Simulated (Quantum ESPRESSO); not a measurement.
## AlCo: relaxation of cell and atoms (part 1 of 2)

AlCo (2 atoms in the cell), computed with Kohn-Sham DFT of a periodic cell, PBEsol, GBRV 1.5 PBEsol, no spin polarisation (Quantum ESPRESSO 7.5).

The structure derives from a Materials Project entry.

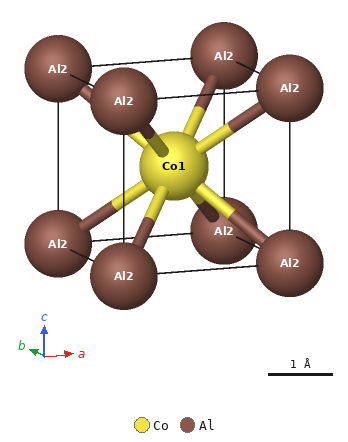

The structure (ball-and-stick view of the cell of the calculation, seen slightly off an axis; atoms are numbered from 1 in the order of the input). An atom can appear more than once, as a periodic image.

**The input**
```
&CONTROL
  calculation = 'vc-relax'
  prefix = 'pwscf'
  outdir = './tmp'
  pseudo_dir = './pseudo'
  tprnfor = .true.
  tstress = .true.
  disk_io = 'low'
  nstep = 40
  forc_conv_thr = 0.0004
  etot_conv_thr = 1d-05
/
&SYSTEM
  ibrav = 0
  nat = 2
  ntyp = 2
  ecutwfc = 56
  ecutrho = 448
  nbnd = 16
  occupations = 'smearing'
  smearing = 'fd'
  degauss = 0.00367493
/
&ELECTRONS
  conv_thr = 4d-10
  electron_maxstep = 120
  mixing_beta = 0.5
/
&IONS
  ion_dynamics = 'bfgs'
/
&CELL
  cell_dynamics = 'bfgs'
  press = 0
  press_conv_thr = 0.3
/
ATOMIC_SPECIES
Co    58.9332 co_pbesol_v1.2.uspp.F.UPF
Al    26.9815 al_pbesol_v1.uspp.F.UPF
CELL_PARAMETERS angstrom
   2.8194032100    0.0000000000    0.0000000000
   0.0000000000    2.8194032100    0.0000000000
   0.0000000000    0.0000000000    2.8194032100
ATOMIC_POSITIONS angstrom
Co     1.4097016050    1.4097016050    1.4097016050
Al     0.0000000000    0.0000000000    0.0000000000
K_POINTS automatic
5 5 5 0 0 0
```

Hardware: 2 threads of Arm Neoverse V2, 24 GiB of memory available, shared host.

Launch command:
```bash
OMP_NUM_THREADS=1 mpirun -n 2 pw.x -nk 2 -in pw.in > pw.out
```

**What the program printed**
```
This program is part of the open-source Quantum ESPRESSO suite
     for quantum simulation of materials; please cite
         "P. Giannozzi et al., J. Phys.:Condens. Matter 21 395502 (2009);
         "P. Giannozzi et al., J. Phys.:Condens. Matter 29 465901 (2017);
         "P. Giannozzi et al., J. Chem. Phys. 152 154105 (2020);
          URL
     in publications or presentations arising from this work. More details at

     Message from routine setup:
     using ibrav=0 with symmetry is DISCOURAGED, use correct ibrav instead

     K-points division:     npool     =       2
     Subspace diagonalization in iterative solution of the eigenvalue problem:
     a serial algorithm will be used

     G-vector sticks info
     --------------------
     sticks:   dense  smooth     PW     G-vecs:    dense   smooth      PW
     Sum        1005     505    149                24207     8601    1419

     Using Slab Decomposition

     bravais-lattice index     =            0
     lattice parameter (alat)  =       5.3279  a.u.
     unit-cell volume          =     151.2405 (a.u.)^3
     number of atoms/cell      =            2
     number of atomic types    =            2
     number of electrons       =        20.00
     number of Kohn-Sham states=           16
     kinetic-energy cutoff     =      56.0000  Ry
     charge density cutoff     =     448.0000  Ry
     scf convergence threshold =      4.0E-10
     mixing beta               =       0.5000
     number of iterations used =            8  plain     mixing
     energy convergence thresh.=      1.0E-05
     force convergence thresh. =      4.0E-04
     press convergence thresh. =      3.0E-01
     Exchange-correlation= SLA  PW   PSX  PSC
                           (   1   4  10   8   0   0   0)
     nstep                     =           40

     celldm(1)=   5.327900  celldm(2)=   0.000000  celldm(3)=   0.000000
     celldm(4)=   0.000000  celldm(5)=   0.000000  celldm(6)=   0.000000

     crystal axes: (cart. coord. in units of alat)
               a(1) = (   1.000000   0.000000   0.000000 )
               a(2) = (   0.000000   1.000000   0.000000 )
               a(3) = (   0.000000   0.000000   1.000000 )

     reciprocal axes: (cart. coord. in units 2 pi/alat)
               b(1) = (  1.000000  0.000000  0.000000 )
               b(2) = (  0.000000  1.000000  0.000000 )
               b(3) = (  0.000000  0.000000  1.000000 )

     PseudoPot. # 1 for Co read from file:
     co_pbesol_v1.2.uspp.F.UPF
     Pseudo is Ultrasoft + core correction, Zval = 17.0
     Generated by new atomic code, or converted to UPF format
     Using radial grid of  863 points,  6 beta functions with:
                l(1) =   0
                l(2) =   0
                l(3) =   1
                l(4) =   1
                l(5) =   2
                l(6) =   2
     Q(r) pseudized with  8 coefficients,  rinner =    1.200   1.200   1.200
                                                       1.200   1.200

     PseudoPot. # 2 for Al read from file:
     al_pbesol_v1.uspp.F.UPF
     Pseudo is Ultrasoft + core correction, Zval =  3.0
     Generated by new atomic code, or converted to UPF format
     Using radial grid of  893 points,  3 beta functions with:
                l(1) =   0
                l(2) =   1
                l(3) =   2
     Q(r) pseudized with  8 coefficients,  rinner =    0.900   0.900   0.900
                                                       0.900   0.900

     atomic species   valence    mass     pseudopotential
     Co               17.00    58.93320     Co( 1.00)
     Al                3.00    26.98150     Al( 1.00)

     48 Sym. Ops., with inversion, found

   Cartesian axes

     site n.     atom                  positions (alat units)
         1        Co     tau(   1) = (   0.5000000   0.5000000   0.5000000  )
         2        Al     tau(   2) = (   0.0000000   0.0000000   0.0000000  )

     number of k points=    10  Fermi-Dirac smearing, width (Ry)=  0.0037
                       cart. coord. in units 2pi/alat
        k(    1) = (   0.0000000   0.0000000   0.0000000), wk =   0.0160000
        k(    2) = (   0.0000000   0.0000000   0.2000000), wk =   0.0960000
        k(    3) = (   0.0000000   0.0000000   0.4000000), wk =   0.0960000
        k(    4) = (   0.0000000   0.2000000   0.2000000), wk =   0.1920000
        k(    5) = (   0.0000000   0.2000000   0.4000000), wk =   0.3840000
        k(    6) = (   0.0000000   0.4000000   0.4000000), wk =   0.1920000
        k(    7) = (   0.2000000   0.2000000   0.2000000), wk =   0.1280000
        k(    8) = (   0.2000000   0.2000000   0.4000000), wk =   0.3840000
        k(    9) = (   0.2000000   0.4000000   0.4000000), wk =   0.3840000
        k(   10) = (   0.4000000   0.4000000   0.4000000), wk =   0.1280000

     Dense  grid:    24207 G-vectors     FFT dimensions: (  36,  36,  36)

     Smooth grid:     8601 G-vectors     FFT dimensions: (  25,  25,  25)

     Check: negative core charge=   -0.000014

     Initial potential from superposition of free atoms

     starting charge      18.9976, renormalised to      20.0000
     Starting wfcs are   17 randomized atomic wfcs

     Self-consistent Calculation

     iteration #  1     ecut=    56.00 Ry     beta= 0.50
     Davidson diagonalization with overlap
     ethr =  1.00E-02,  avg # of iterations =  4.7

     total energy              =    -295.91710795 Ry
     estimated scf accuracy    <      16.38668626 Ry

     iteration #  2     ecut=    56.00 Ry     beta= 0.50
     Davidson diagonalization with overlap
     ethr =  1.00E-02,  avg # of iterations =  3.1

     total energy              =    -303.96130116 Ry
     estimated scf accuracy    <      27.73849794 Ry

     iteration #  3     ecut=    56.00 Ry     beta= 0.50
     Davidson diagonalization with overlap
     ethr =  1.00E-02,  avg # of iterations =  2.0

     total energy              =    -304.89079296 Ry
     estimated scf accuracy    <       4.41929189 Ry

     iteration #  4     ecut=    56.00 Ry     beta= 0.50
     Davidson diagonalization with overlap
     ethr =  1.00E-02,  avg # of iterations =  1.2

     total energy              =    -305.08941146 Ry
     estimated scf accuracy    <       0.54185658 Ry

     iteration #  5     ecut=    56.00 Ry     beta= 0.50
     Davidson diagonalization with overlap
     ethr =  2.71E-03,  avg # of iterations =  1.1

     total energy              =    -304.97987179 Ry
     estimated scf accuracy    <       0.30801027 Ry

     iteration #  6     ecut=    56.00 Ry     beta= 0.50
     Davidson diagonalization with overlap
     ethr =  1.54E-03,  avg # of iterations =  1.4

     total energy              =    -305.03476618 Ry
     estimated scf accuracy    <       0.02473618 Ry

     iteration #  7     ecut=    56.00 Ry     beta= 0.50
     Davidson diagonalization with overlap
     ethr =  1.24E-04,  avg # of iterations =  1.8

     total energy              =    -305.01577343 Ry
     estimated scf accuracy    <       0.08703886 Ry

     iteration #  8     ecut=    56.00 Ry     beta= 0.50
     Davidson diagonalization with overlap
     ethr =  1.24E-04,  avg # of iterations =  2.0

     total energy              =    -305.02590375 Ry
     estimated scf accuracy    <       0.00280448 Ry

     iteration #  9     ecut=    56.00 Ry     beta= 0.50
     Davidson diagonalization with overlap
     ethr =  1.40E-05,  avg # of iterations =  1.8

     total energy              =    -305.02614393 Ry
     estimated scf accuracy    <       0.00280400 Ry

     iteration # 10     ecut=    56.00 Ry     beta= 0.50
     Davidson diagonalization with overlap
     ethr =  1.40E-05,  avg # of iterations =  1.1

     total energy              =    -305.02675166 Ry
     estimated scf accuracy    <       0.00074636 Ry

     iteration # 11     ecut=    56.00 Ry     beta= 0.50
     Davidson diagonalization with overlap
     ethr =  3.73E-06,  avg # of iterations =  1.0

     total energy              =    -305.02659695 Ry
     estimated scf accuracy    <       0.00068297 Ry

     iteration # 12     ecut=    56.00 Ry     beta= 0.50
     Davidson diagonalization with overlap
     ethr =  3.41E-06,  avg # of iterations =  1.1

     total energy              =    -305.02666971 Ry
     estimated scf accuracy    <       0.00000155 Ry

     iteration # 13     ecut=    56.00 Ry     beta= 0.50
     Davidson diagonalization with overlap
     ethr =  7.73E-09,  avg # of iterations =  2.9

     total energy              =    -305.02667007 Ry
     estimated scf accuracy    <       0.00000012 Ry

     iteration # 14     ecut=    56.00 Ry     beta= 0.50
     Davidson diagonalization with overlap
     ethr =  5.94E-10,  avg # of iterations =  1.1

     total energy              =    -305.02667007 Ry
     estimated scf accuracy    <       0.00000002 Ry

     iteration # 15     ecut=    56.00 Ry     beta= 0.50
     Davidson diagonalization with overlap
     ethr =  1.20E-10,  avg # of iterations =  1.0

     total energy              =    -305.02667007 Ry
     estimated scf accuracy    <          6.0E-09 Ry

     iteration # 16     ecut=    56.00 Ry     beta= 0.50
     Davidson diagonalization with overlap
     ethr =  3.02E-11,  avg # of iterations =  1.3

     End of self-consistent calculation

          k = 0.0000 0.0000 0.0000 (  1045 PWs)   bands (ev):

   -79.7760 -43.2093 -43.2093 -43.2093   3.4151  11.6297  11.6297  13.8759
    13.8759  13.8759  20.8280  20.8280  20.8280  23.6890  23.6890  30.1723

          k = 0.0000 0.0000 0.2000 (  1077 PWs)   bands (ev):

   -79.7747 -43.2264 -43.2079 -43.2079   4.1851  11.4314  11.8277  13.5146
    13.5146  13.9156  17.1881  21.8502  21.8502  23.5616  26.7179  32.4012

          k = 0.0000 0.0000 0.4000 (  1072 PWs)   bands (ev):

   -79.7727 -43.2540 -43.2056 -43.2056   6.3763   9.4578  12.1750  13.0255
    13.0255  13.9806  15.0785  23.2962  24.3379  24.3379  28.0439  28.0439

          k = 0.0000 0.2000 0.2000 (  1073 PWs)   bands (ev):

   -79.7735 -43.2252 -43.2246 -43.2065   4.9325  11.6819  11.7131  13.0867
    13.5143  13.6337  17.3015  18.6501  22.8246  24.8325  28.5410  29.5694

          k = 0.0000 0.2000 0.4000 (  1080 PWs)   bands (ev):

   -79.7714 -43.2522 -43.2223 -43.2042   7.0332   9.9352  12.2346  12.7836
    13.0982  13.6708  15.1537  20.0868  22.9045  25.2392  27.0507  28.5902

          k = 0.0000 0.4000 0.4000 (  1067 PWs)   bands (ev):

   -79.7694 -43.2494 -43.2492 -43.2020   8.6394  10.7658  11.9070  12.6194
    13.2048  13.2417  14.8491  17.7905  19.5240  27.0173  28.7433  29.9925

          k = 0.2000 0.2000 0.2000 (  1072 PWs)   bands (ev):

   -79.7722 -43.2239 -43.2230 -43.2230   5.6537  11.8210  11.8210  13.0764
    13.2132  13.2132  18.1772  18.1772  19.9831  27.4732  27.4732  29.2637

          k = 0.2000 0.2000 0.4000 (  1076 PWs)   bands (ev):

   -79.7702 -43.2505 -43.2211 -43.2205   7.6432  10.3816  12.0360  12.7230
    13.2812  13.4532  15.4385  20.2181  21.4639  23.3835  24.5264  29.7047

          k = 0.2000 0.4000 0.4000 (  1059 PWs)   bands (ev):

   -79.7682 -43.2477 -43.2475 -43.2184   9.0894  11.0659  11.3876  12.5953
    13.7093  13.7405  15.4708  17.9500  19.9219  22.6410  25.5212  26.0078

          k = 0.4000 0.4000 0.4000 (  1058 PWs)   bands (ev):

   -79.7662 -43.2450 -43.2447 -43.2447  10.0323  10.8923  10.8923  13.9823
    13.9823  14.6555  17.3354  17.3354  19.3449  21.3437  21.3437  22.5340

     the Fermi energy is    14.7404 ev

!    total energy              =    -305.02667007 Ry
     estimated scf accuracy    <          1.1E-10 Ry
     smearing contrib. (-TS)   =      -0.00044198 Ry
     internal energy E=F+TS    =    -305.02622809 Ry

     The total energy is F=E-TS. E is the sum of the following terms:
     one-electron contribution =    -210.35257042 Ry
     hartree contribution      =     116.18585932 Ry
     xc contribution           =     -36.81117996 Ry
     ewald contribution        =    -174.04833704 Ry

     convergence has been achieved in  16 iterations

     Forces acting on atoms (cartesian axes, Ry/au):

     atom    1 type  1   force =     0.00000000    0.00000000    0.00000000
     atom    2 type  2   force =     0.00000000    0.00000000    0.00000000

     Total force =     0.000000     Total SCF correction =     0.000000

     Computing stress (Cartesian axis) and pressure

          total   stress  (Ry/bohr**3)                   (kbar)     P=        0.63
   0.00000429   0.00000000   0.00000000            0.63        0.00        0.00
   0.00000000   0.00000429   0.00000000            0.00        0.63        0.00
   0.00000000   0.00000000   0.00000429            0.00        0.00        0.63

     BFGS Geometry Optimization
     Energy error            =      2.1E-07 Ry
     Gradient error          =      0.0E+00 Ry/Bohr
     Cell gradient error     =      6.3E-01 kbar

     number of scf cycles    =   1
     number of bfgs steps    =   0

     enthalpy           new  =    -305.0266700715 Ry

     new trust radius        =       0.0002636875 bohr
     new conv_thr            =       0.0000000004 Ry

     new unit-cell volume =    151.28917 a.u.^3 (    22.41874 Ang^3 )
     density =      6.36364 g/cm^3

CELL_PARAMETERS (angstrom)
   2.819705471   0.000000000   0.000000000
   0.000000000   2.819705471   0.000000000
   0.000000000   0.000000000   2.819705471

ATOMIC_POSITIONS (angstrom)
Co               1.4098527357        1.4098527357        1.4098527357
Al               0.0000000000        0.0000000000        0.0000000000

     NEW-OLD atomic charge density approx. for the potential
     New effective cutoffs (rho, wfc):  447.72   55.95

     Check: negative core charge=   -0.000014

     Self-consistent Calculation

     iteration #  1     ecut=    56.00 Ry     beta= 0.50
     Davidson diagonalization with overlap
     ethr =  1.00E-06,  avg # of iterations =  2.0

     Threshold (ethr) on eigenvalues was too large:
     Diagonalizing with lowered threshold

     Davidson diagonalization with overlap
     ethr =  7.46E-10,  avg # of iterations =  1.0

     total energy              =    -305.02667006 Ry
     estimated scf accuracy    <       0.00000016 Ry

     iteration #  2     ecut=    56.00 Ry     beta= 0.50
     Davidson diagonalization with overlap
     ethr =  7.92E-10,  avg # of iterations =  2.3

     total energy              =    -305.02667000 Ry
     estimated scf accuracy    <       0.00000149 Ry

     iteration #  3     ecut=    56.00 Ry     beta= 0.50
     Davidson diagonalization with overlap
     ethr =  7.92E-10,  avg # of iterations =  2.1

     total energy              =    -305.02667015 Ry
     estimated scf accuracy    <          4.0E-10 Ry

     iteration #  4     ecut=    56.00 Ry     beta= 0.50
     Davidson diagonalization with overlap
     ethr =  2.02E-12,  avg # of iterations =  3.3

     total energy              =    -305.02667015 Ry
     estimated scf accuracy    <          5.8E-10 Ry

     iteration #  5     ecut=    56.00 Ry     beta= 0.50
     Davidson diagonalization with overlap
     ethr =  2.02E-12,  avg # of iterations =  1.1

     End of self-consistent calculation

          k = 0.0000 0.0000 0.0000 (  1045 PWs)   bands (ev):

   -79.7811 -43.2145 -43.2145 -43.2145   3.4117  11.6256  11.6256  13.8707
    13.8707  13.8707  20.8207  20.8207  20.8207  23.6820  23.6820  30.1605

          k = 0.0000 0.0000 0.2000 (  1077 PWs)   bands (ev):

   -79.7798 -43.2315 -43.2130 -43.2130   4.1816  11.4272  11.8235  13.5095
    13.5095  13.9104  17.1816  21.8427  21.8427  23.5549  26.7097  32.3917

          k = 0.0000 0.0000 0.4000 (  1072 PWs)   bands (ev):

   -79.7778 -43.2591 -43.2107 -43.2107   6.3723   9.4534  12.1706  13.0207
    13.0207  13.9754  15.0726  23.2901  24.3301  24.3301  28.0351  28.0351

          k = 0.0000 0.2000 0.2000 (  1073 PWs)   bands (ev):

   -79.7786 -43.2303 -43.2297 -43.2116   4.9288  11.6776  11.7088  13.0818
    13.5092  13.6286  17.2951  18.6430  22.8169  24.8254  28.5321  29.5613

          k = 0.0000 0.2000 0.4000 (  1080 PWs)   bands (ev):

   -79.7766 -43.2573 -43.2274 -43.2093   7.0290   9.9309  12.2301  12.7789
    13.0933  13.6657  15.1478  20.0796  22.8973  25.2309  27.0423  28.5814

          k = 0.0000 0.4000 0.4000 (  1067 PWs)   bands (ev):

   -79.7746 -43.2545 -43.2543 -43.2071   8.6351  10.7615  11.9022  12.6147
    13.1999  13.2368  14.8434  17.7836  19.5166  27.0083  28.7349  29.9837
```

Timing: the PBEsol cell relaxation behind this (2 atoms in its input) took 7.9 s (wall time) on 2 MPI ranks of Arm Neoverse V2. The machine was shared with other jobs.
